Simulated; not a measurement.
GaP

Input

```
crystal:
  lattice:
    - [3.7840931014, 0.0, 0.0]
    - [-1.8920465507, 3.2771207561, 0.0]
    - [0.0, 0.0, 6.33293273]
  atoms:
    - { symbol: Ga, position: [0.6666666667, 0.3333333333, 0.50005449] }
    - { symbol: Ga, position: [0.3333333333, 0.6666666667, 5.449e-05] }
    - { symbol: P, position: [0.6666666667, 0.3333333333, 0.87394551] }
    - { symbol: P, position: [0.3333333333, 0.6666666667, 0.37394551] }
basis:
  ecutwfc: 420
kpoints:
  mp_grid: { grid: [12, 12, 4] }
hamiltonian:
  xc: pbesol
scf:
  occupations: { method: gaussian, width: 0.05 }
output:
  forces: true
  stress: true
  eigenvalues: true
  write_density: true
  write_potential: true
  elf: true
  volumetric_format: npy
```

Launched as:

```sh
dft run input.yaml --threads 1 --pin off --max-ram 2560MiB --backend cpu --events-out ev --progress --plain --runs-dir out
```

Below, planes, directions and counts refer to the conventional cell (a = 3.78 Å, b = 3.78 Å, c = 6.33 Å, α = 90.00°, β = 90.00°, γ = 120.00°).

Space group P6₃mc; a structure from a database of computed crystals, not necessarily the ambient phase; changed on purpose from its base cell (strain -0.015 along x and y, +0.000 along z, atoms carried along); computed pressure about 2 GPa in this cell.

Level of theory: DFT PBEsol, scalar-relativistic, plane waves, PAW.

In a PAW calculation such maps are meaningful between the atoms, not at the nuclei.

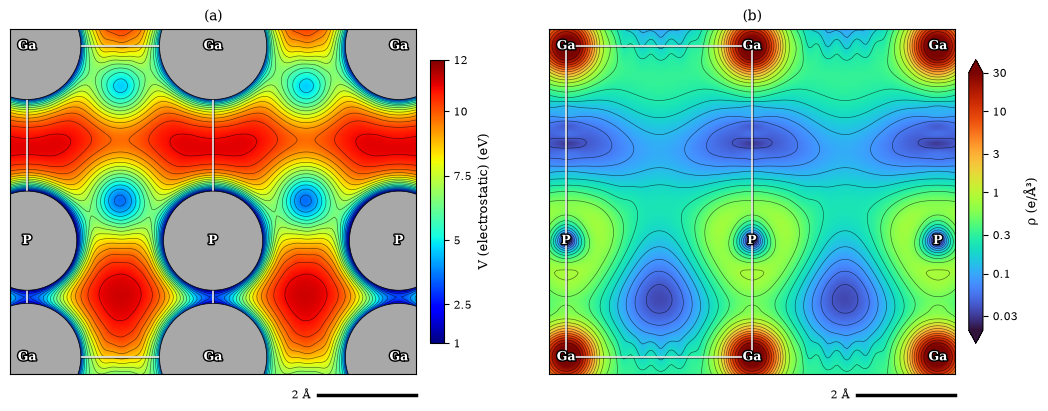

Figure 1. (a) electrostatic potential (local pseudopotential plus Hartree) felt by an electron; (b) valence electron density on the (100) plane of the conventional cell. Grey discs cover the atomic cores in the potential map.

What do the fields say about this system?

The section cuts through Ga and P sites.
Ga–P (2.37 Å): ρ is about 0.52 e/Å³ halfway.
Between the atoms the lowest density in this plane is 0.03 e/Å³.
Outside the cores the potential energy rises away from the atoms and is highest about 2.2 Å from the nearest atoms; its zero is arbitrary.

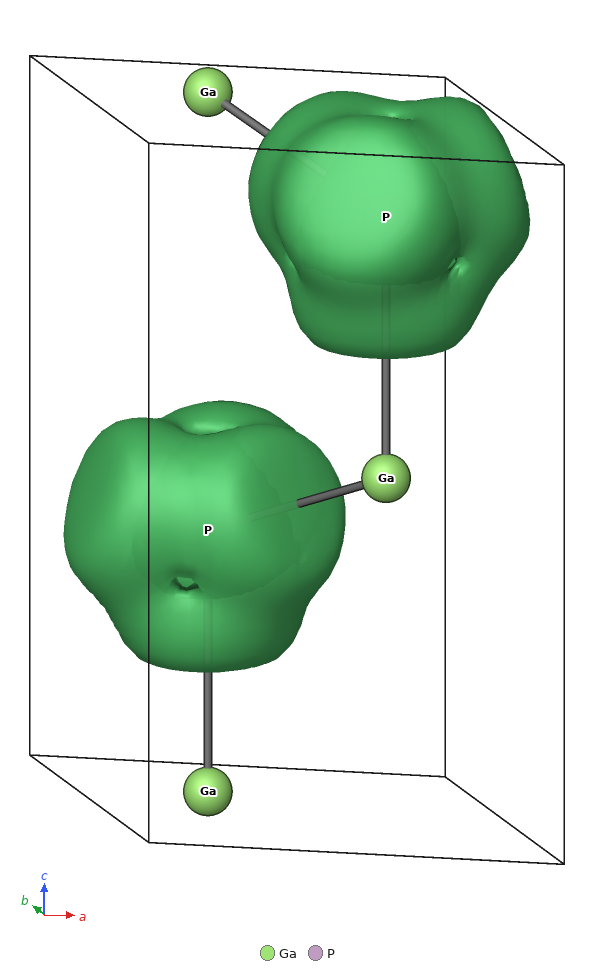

Figure 2. Isosurface of the ELF at 0.7 (green), seen slightly off an axis. Only the valence region is drawn (cores and ρ < 0.01 e/Å³ removed). Sticks mark near contacts.

Describe the localisation domains.

The ELF exceeds this value in two regions on P in which the atom's valence shell and bonds are merged, counted in one cell of 4 atoms. Regions shared between cells count once. Profiles from the grid: Ga–P (2.33 Å): the ELF peaks at about 0.90 in the valence shell of P, 0.9 Å from its nucleus, and is about 0.75 at the midpoint. Ga–P (2.37 Å): the ELF peaks at about 0.90 in the valence shell of P, 0.7 Å from its nucleus, and is about 0.75 at the midpoint.

Metal or insulator at this level of theory?

It is gapped, with a Kohn–Sham gap of 1.4 eV on the k-point mesh, an upper bound to the gap of this method.

Run time: the PBEsol single point behind this (4 atoms in its input) needed 21 s of wall time on one thread of Intel Xeon at 2.7 GHz, with a peak memory of 0.38 GiB. The host was shared, and the program was a development build.
